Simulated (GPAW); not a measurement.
# CaF2 (Fm-3m): refractive index against wavelength

The refractive index of CaF2 (Fm-3m) below the direct gap (7.53 eV on the mesh) is read from one computed spectrum, n = √(Re ε).

Cell: a, b, c = 3.862, 3.862, 3.862 Å (primitive vectors), 3 atoms.

Method: GPAW 26.7.0, PBE, RPA, k-mesh 10×10×10, local fields up to 60 eV, Lorentzian half width 0.15 eV.

Launch of the response step: `OMP_NUM_THREADS=1 python df.py`. The run took 35 s, its band step included, on 1 thread of Arm Neoverse V2, with other jobs on the host.

```tsv
wavelength (nm)	photon energy E (eV)	n
532	2.331	1.4836
450	2.755	1.4894
405	3.061	1.4943
365	3.397	1.5006
308	4.025	1.5149
266	4.661	1.5337
248	4.999	?
```

In the single-oscillator model n² − 1 = E₀E_d/(E₀² − E²), so 1/(n² − 1) = E₀/E_d − E²/(E₀E_d) is linear in E².

Working, on the rows shown:

| x = E² (eV²) | y = 1/(n² − 1) |
| --- | --- |
| 5.43137 | 0.832592 |
| 7.59115 | 0.820808 |
| 9.37179 | 0.811074 |
| 11.5384 | 0.798849 |
| 16.2043 | 0.772247 |
| 21.7255 | 0.739516 |

Means: x̄ = 11.977, ȳ = 0.79585. Σ(x − x̄)(y − ȳ) = -1.04, Σ(x − x̄)² = 182. Slope = -1.04 / 182 = -0.005715; intercept = ȳ − slope · x̄ = 0.86429. Turned back into n, the line misses the rows shown by at most 0.00037.

Fill in the last column of the withheld row.

At x = 24.994 the line gives y = 0.72146, that is 1.5447. The run gave 1.5459, so the extrapolation is off by 0.0012, 1.9 % of the range in the table.

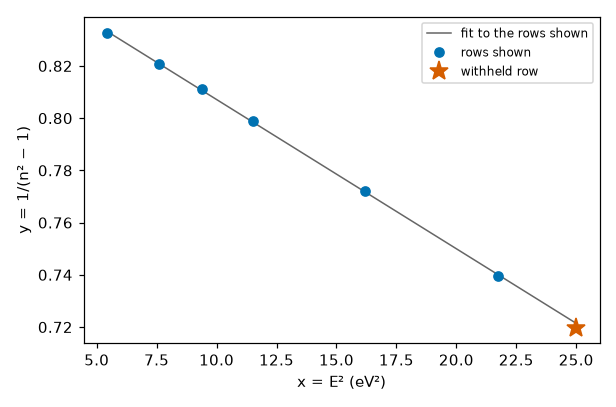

Refitted with all rows, the slope is -0.005781 and the intercept 0.86493. These give E₀ = √(intercept/−slope) = 12.23 eV and E_d = E₀/intercept = 14.1 eV; E₀ is 1.6 times the direct gap. The electronic limit at long wavelengths, without lattice vibrations, is n = √(1 + 1/intercept) = 1.468. Excitons are left out; PBE gaps are as a rule too small. The values come from a sum over the points of one k-mesh and carry its error, which grows as the direct gap shrinks. This version of GPAW has incomplete matrix elements in the optical limit, which can lower ε − 1 by up to a tenth where first-row anions or d states rule.

[Logs are printed without paths, hosts, clocks, repeated set-up lines and the standing remarks that a program may print on its own settings, such as how far it seeks lower states.]
